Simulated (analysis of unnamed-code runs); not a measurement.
# A hopping polaron: hole on Br in CdBr₂

In CdBr₂ (P6₃mc) one electron was removed, and the hole traps itself on a Br atom with the lattice distorted round it. The picture follows the energy (PBEsol+U, 54 atoms) while all atoms move in a straight line from the structure with the hole on one atom to that with it on another, 4.6 Å away, keeping the lowest state found at each point.

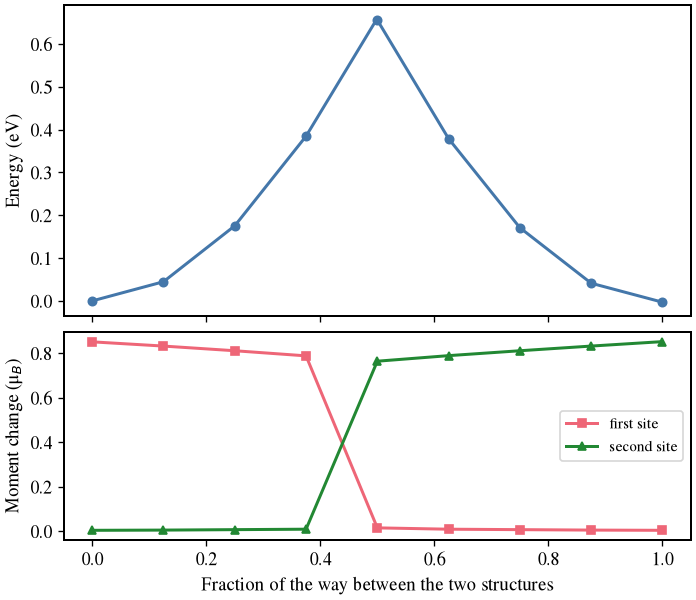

The energy rises to about 0.66 eV, where the state with the hole on the first atom crosses that with it on the second, 0.50 of the way along, and both ends are alike. At the start the hole sits on the first Br atom, whose moment differs from that in the host by 0.85 μB; at the end it sits on the second. The straight line between the structures isn't the lowest path, and only a few of its points were run, so this is a rough figure for the barrier. Both the trapping and the barrier depend on the U that was chosen. A hole shared by two neighbouring anions wasn't compared. Whether CdBr₂ takes this structure at room conditions isn't tested here.

Values given without a source come from calculations.

Wall times in the study that this comes from, which may hold more runs than are used here (CdBr2, 54 atoms, k-mesh 1×1×1, cutoff 420 eV), all on 8 threads of Arm Neoverse V2, shared host:

| run | level | charge | runs | wall time |
| --- | --- | --- | --- | --- |
| relaxation of atoms | PBEsol+U | 0 | 1 | 25 s |
| relaxation of atoms | PBEsol+U, spin-polarised | +1 | 2 | 2.2 to 2.7 min each |
| SCF, from a saved state | PBEsol+U, spin-polarised | +1 | 10 | 21 s to 8 min each |
| SCF | PBEsol+U, spin-polarised | +1 | 1 | 34 s |

Each time is that of one step. Some steps read the files of earlier runs, which need not all be listed here.
